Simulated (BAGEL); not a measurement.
**CH4S (SMILES CS) at HF/3-21G (density fitting with cc-pvqz-jkfit)**

What is the vertical ionisation energy of CH4S at HF/3-21G (density fitting with cc-pvqz-jkfit)? 

The results are computed with BAGEL 1.2.2.

3 further runs of the same task are left out: 2 that didn't finish, 1 set aside as unsound or not needed.

**Measured values to compare with.**

From NIST CCCBDB, for the gas: vertical ionisation energy 9.44 eV; dipole moment 1.52 D.

How close the calculation comes is told below.

### 1 The system as given

CH4S has 6 atoms, charge 0, and is taken as a singlet. SMILES: `CS`. Geometry: relaxed at PBE0-D4/def2-TZVP.

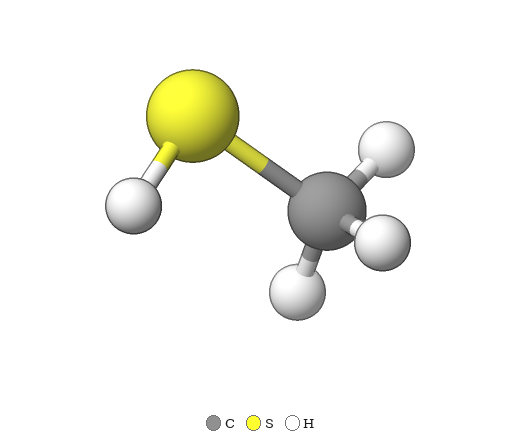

The structure, seen from a chosen angle (carbon grey, sulfur yellow, hydrogen white).

### 2 The energy at HF/3-21G (density fitting with cc-pvqz-jkfit)

Input file job.json:

```json
{ "bagel" : [

{
  "title" : "molecule",
  "basis" : "3-21g",
  "df_basis" : "cc-pvqz-jkfit",
  "angstrom" : true,
  "geometry" : [
    { "atom" : "C", "xyz" : [   -0.144730,   -0.282510,   -0.375110 ] },
    { "atom" : "S", "xyz" : [    0.565000,    0.041950,    1.253720 ] },
    { "atom" : "H", "xyz" : [   -1.183620,    0.040360,   -0.430010 ] },
    { "atom" : "H", "xyz" : [   -0.109440,   -1.363350,   -0.511920 ] },
    { "atom" : "H", "xyz" : [    0.439040,    0.186520,   -1.166170 ] },
    { "atom" : "H", "xyz" : [    0.433740,    1.377050,    1.229490 ] }
  ]
},
{
  "title" : "hf"
},
{
  "title" : "print",
  "file" : "orbitals.molden",
  "orbitals" : true
}

]}
```

The run is started by

```bash
$ BAGEL_NUM_THREADS=1 BAGEL job.json > job.out
```

Output:

```text
* using 1 threads per process

  ===============================================================
  ===============================================================

  *** Geometry ***

  { "atom" : "C", "xyz" : [     -0.273500,     -0.533867,     -0.708855 ] },
  { "atom" : "S", "xyz" : [      1.067695,      0.079274,      2.369187 ] },
  { "atom" : "H", "xyz" : [     -2.236718,      0.076269,     -0.812601 ] },
  { "atom" : "H", "xyz" : [     -0.206812,     -2.576358,     -0.967389 ] },
  { "atom" : "H", "xyz" : [      0.829665,      0.352472,     -2.203742 ] },
  { "atom" : "H", "xyz" : [      0.819650,      2.602247,      2.323399 ] },

  Number of auxiliary basis functions:      458

  Since a DF basis is specified, we compute 2- and 3-index integrals:
    o Being stored without compression. Storage requirement is 0.003 GB

  Number of basis functions:       30
  Number of electrons      :       26

    * METHOD: MOLECULE                             0.16

  *** RHF ***

  === Nuclear Repulsion ===
    56.5351497599

      * DIIS with orbital gradients will be used.

  === RHF iteration (3-21g) ===
      0       -435.49627478          0.01658945           0.01
      1       -435.52187107          0.00302081           0.01
      2       -435.52315368          0.00122771           0.01
      3       -435.52328411          0.00014946           0.01
      4       -435.52328869          0.00004429           0.01
      5       -435.52328922          0.00000963           0.01
      6       -435.52328924          0.00000165           0.01
      7       -435.52328924          0.00000021           0.01
      8       -435.52328924          0.00000005           0.01
      9       -435.52328924          0.00000002           0.01
     10       -435.52328924          0.00000000           0.01
    * SCF iteration converged.

    * Permanent dipole moment:
           (    0.318970,    -0.317566,     0.640025) a.u.

    * METHOD: HF                                   0.14

    * METHOD: PRINT                                0.00

  ===============================================================
```

It took 0.73 s on 1 thread of Arm Neoverse V2, shared host; peak memory 0.081 GiB.

### 3 The doublet cation, same level

Input file input.json:

```json
{ "bagel": [

{
  "title": "molecule",
  "basis": "3-21g",
  "df_basis": "cc-pvqz-jkfit",
  "angstrom": "true",
  "geometry": [
    { "atom": "C", "xyz": [   -0.144730,   -0.282510,   -0.375110 ] },
    { "atom": "S", "xyz": [    0.565000,    0.041950,    1.253720 ] },
    { "atom": "H", "xyz": [   -1.183620,    0.040360,   -0.430010 ] },
    { "atom": "H", "xyz": [   -0.109440,   -1.363350,   -0.511920 ] },
    { "atom": "H", "xyz": [    0.439040,    0.186520,   -1.166170 ] },
    { "atom": "H", "xyz": [    0.433740,    1.377050,    1.229490 ] }
  ]
},
{
  "title": "uhf",
  "charge": 1,
  "nopen": 1
},
{
  "title": "print",
  "file": "orbitals.molden",
  "orbitals": "true"
}

]}
```

The run is started by

```bash
$ BAGEL_NUM_THREADS=1 BAGEL input.json > input.out
```

Output:

```text
* using 1 threads per process

  ===============================================================
  ===============================================================

  *** Geometry ***

  { "atom" : "C", "xyz" : [     -0.273500,     -0.533867,     -0.708855 ] },
  { "atom" : "S", "xyz" : [      1.067695,      0.079274,      2.369187 ] },
  { "atom" : "H", "xyz" : [     -2.236718,      0.076269,     -0.812601 ] },
  { "atom" : "H", "xyz" : [     -0.206812,     -2.576358,     -0.967389 ] },
  { "atom" : "H", "xyz" : [      0.829665,      0.352472,     -2.203742 ] },
  { "atom" : "H", "xyz" : [      0.819650,      2.602247,      2.323399 ] },

  Number of auxiliary basis functions:      458

  Since a DF basis is specified, we compute 2- and 3-index integrals:
    o Being stored without compression. Storage requirement is 0.003 GB

  Number of basis functions:       30
  Number of electrons      :       26

    * METHOD: MOLECULE                             0.16

  *** Open-shell HF ***

  === Nuclear Repulsion ===
    56.5351497599

      * DIIS with orbital gradients will be used.

  === UHF iteration (3-21g) ===
      0       -435.15248428          0.03339771           0.02
      1       -435.19833789          0.00889411           0.02
      2       -435.20251501          0.00367860           0.02
      3       -435.20345031          0.00170295           0.02
      4       -435.20375052          0.00048499           0.02
      5       -435.20381257          0.00011122           0.02
      6       -435.20382422          0.00001620           0.02
      7       -435.20382843          0.00000599           0.02
      8       -435.20383092          0.00000289           0.02
      9       -435.20383201          0.00000127           0.02
     10       -435.20383222          0.00000047           0.02
     11       -435.20383223          0.00000024           0.02
     12       -435.20383223          0.00000010           0.02
     13       -435.20383223          0.00000002           0.02
     14       -435.20383223          0.00000001           0.02
    * SCF iteration converged.

    * S^2 (UHF) is 0.7580

    * Permanent dipole moment:
           (    0.149862,    -0.558499,     0.219437) a.u.

    * METHOD: UHF                                  0.36

    * METHOD: PRINT                                0.00

  ===============================================================
```

Wall time 0.95 s (1 thread of Arm Neoverse V2, shared host); peak memory 0.11 GiB.

### 4 Summary of results

At HF/3-21G (density fitting with cc-pvqz-jkfit):

| quantity | value |
| --- | --- |
| singlet CH4S: total energy | -435.52329 Eh |
| singlet CH4S: dipole moment | 1.99 D |
| singlet CH4S: HOMO energy | -9.86 eV |
| singlet CH4S: LUMO energy | 5.27 eV |
| singlet CH4S: HOMO–LUMO gap | 15.13 eV |
| doublet cation: total energy | -435.20383 Eh |
| doublet cation: ⟨S²⟩ | 0.758 |
| vertical ionisation energy (to the doublet cation) | 8.693 eV |

In words: The vertical ionisation energy comes to 8.69 eV (200 kcal/mol). The negative HOMO energy of the first species, 9.86 eV, lies 1.17 eV above that difference. The measured vertical value is 9.44 eV (NIST CCCBDB): this level is 0.75 eV (8 %) too low. At HF/3-21G: Experiment gives 1.52 D for the dipole moment (NIST CCCBDB), so the computed value is 0.47 D (31 %) too high.
